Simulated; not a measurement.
**Run report: Ga₃As₃N, single-point calculation (part 1 of 3)**

System: Ga₃As₃N (slab, 7 atoms in the cell).
Method: DFT, PBEsol, plane waves, PAW, spin-polarised.

The structure derives from an entry of the Crystallography Open Database. Figures and captions count atoms from 1; the log counts them from 0 in places.

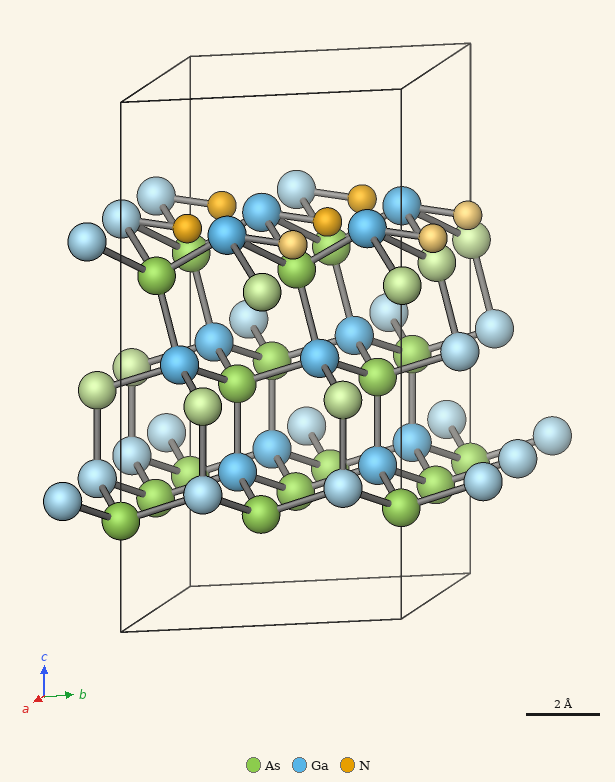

**Figure 1.** The input geometry (ball-and-stick view of the 2 × 2 repeat of the cell, with the vacuum cut short, seen slightly off an axis; neighbours outside the cell are drawn fainter). An atom can appear more than once, as a periodic image.

**Input file**
```yaml
crystal:
  lattice:
    - [4.0010046536, 0.0, 0.0]
    - [-2.0005023268, 3.4649716707, 0.0]
    - [0.0, 0.0, 26.3503148948]
  atoms:
    - { symbol: As, position: [0.0, 0.0, 0.3225767903] }
    - { symbol: Ga, position: [0.3333333334, 0.6666666667, 0.3535707901] }
    - { symbol: As, position: [0.3333333334, 0.6666666667, 0.4465527895] }
    - { symbol: Ga, position: [0.6681123634, 0.3362247269, 0.4767080487] }
    - { symbol: As, position: [0.5747205167, 0.1494410335, 0.5695931694] }
    - { symbol: Ga, position: [-0.1379064423, -0.2758128845, 0.6153542613] }
    - { symbol: "N", position: [0.1292723458, 0.2585446916, 0.6079615526], spin: 3.0 }
basis:
  ecutwfc: 420
kpoints:
  mp_grid: { grid: [9, 9, 1], shift: [0.5, 0.5, 0.0] }
hamiltonian:
  xc: pbesol
scf:
  occupations: { method: gaussian, width: 0.05 }
output:
  forces: true
  eigenvalues: true
magnetization:
  spin_polarized: true
efield:
  axis: 3
  dipole_correction: true
  ramp_width: 0.04
```

Run on 2 threads of Intel Xeon (Granite Rapids), 32 GiB of memory available, shared host.

Run as:
```bash
dft run input.yaml --threads 2 --pin off --max-ram 5120MiB --backend cpu --events-out ev --progress --plain --runs-dir out
```

**Log**
```
Warning: crystal.symmetry: narrowed to the stabiliser of the k-point mesh — unitary ops 2 → 1; excluded 1 operation that carries a point of the 9×9×1 mesh (shift [0.5, 0.5, 0]) off the mesh (the run samples exactly the mesh kpoints.mp_grid names, as under crystal.symmetry.detect: false, and its converged state has the mesh's symmetry, not the crystal's; ε∞, the Born charges and the force constants of a linear response (`dielectric:` by the response, `phonons.method: dfpt`) are averaged over those of the crystal's operations that the state keeps within a tolerance, where `mesh_tensors`, `unaveraged_element` or `gamma_mean_max_change_ev_ang2` stands beside them; a row that `dielectric.field_direction` solves alone is averaged likewise, with nothing beside; a Γ-centred mesh of equal divisions is mapped onto itself by every operation and keeps the whole group, as does a half-shifted one under kpoints.further_shifts: images)
Engine: dft, x86_64-unknown-linux-gnu
Pseudopotentials: kind: paw
Pseudopotential: As, paw, valence charge 15, recommended cutoff 420 eV (normal), As.paw
Pseudopotential: Ga, paw, valence charge 13, recommended cutoff 420 eV (normal), Ga.paw
Pseudopotential: N, paw, valence charge 5, recommended cutoff 420 eV (normal), N.paw
Functional definition: PBEsol
  exchange = pbesol_x
  correlation = pbesol_c
Crystal: 7 atoms, lattice volume = 365.304 Å³
Basis set: ecut = 420 eV, 7193 PW (Γ), exchange–correlation on 54×54×360 points (8 copies of the dense FFT grid, shifted against one another)
Bands: 56, of which v1, the nominal top of the filled ones, is band 45 counted from 1 (44 counted from 0)
Symmetry: 1 space group operations
k-points: 41 of 81 (time reversal used)
Non-local potential: As, projectors of the file, l = 0: 2, l = 1: 2, l = 2: 3, l = 3: 1
Non-local potential: Ga, projectors of the file, l = 0: 2, l = 1: 2, l = 2: 3, l = 3: 1
Non-local potential: N, projectors of the file, l = 0: 2, l = 1: 2, l = 2: 1
PAW form: soft (Blöchl's): semilocal exchange-correlation on the pseudo side does not see the compensation charge
PAW frozen core: As, regenerated for the run's functional, and the local potential with it (the file was generated under x = pbe(κ = 0.804, μ = 0.2195149727645171), c = pbe(β = 0.06672455060314922))
PAW frozen core: Ga, regenerated for the run's functional, and the local potential with it (the file was generated under x = pbe(κ = 0.804, μ = 0.2195149727645171), c = pbe(β = 0.06672455060314922))
PAW frozen core: N, regenerated for the run's functional, and the local potential with it (the file was generated under x = pbe(κ = 0.804, μ = 0.2195149727645171), c = pbe(β = 0.06672455060314922))
PAW one-centre angular grid: As, 590 points (default); XC on 64 Gauss nodes
PAW one-centre angular grid: Ga, 590 points (default); XC on 64 Gauss nodes
PAW one-centre angular grid: N, 110 points (default); XC on 64 Gauss nodes
Initial density: superposition of atomic densities (neutral atoms: chi_scale 0, normalization atom)
Starting moments: Σ|m| = 3 μB on 1 of 7 sites
Initial wavefunctions: pseudopotential atomic-orbital guess
Functional: x = pbesol(κ = 0.804, μ = 0.12345679012345678), c = pbesol(β = 0.046)
```

The run behind this (7 atoms in its input) took 70 s of wall time on 2 threads of Intel Xeon 6975P-C (Granite Rapids). The machine was shared, and the program was a development build.
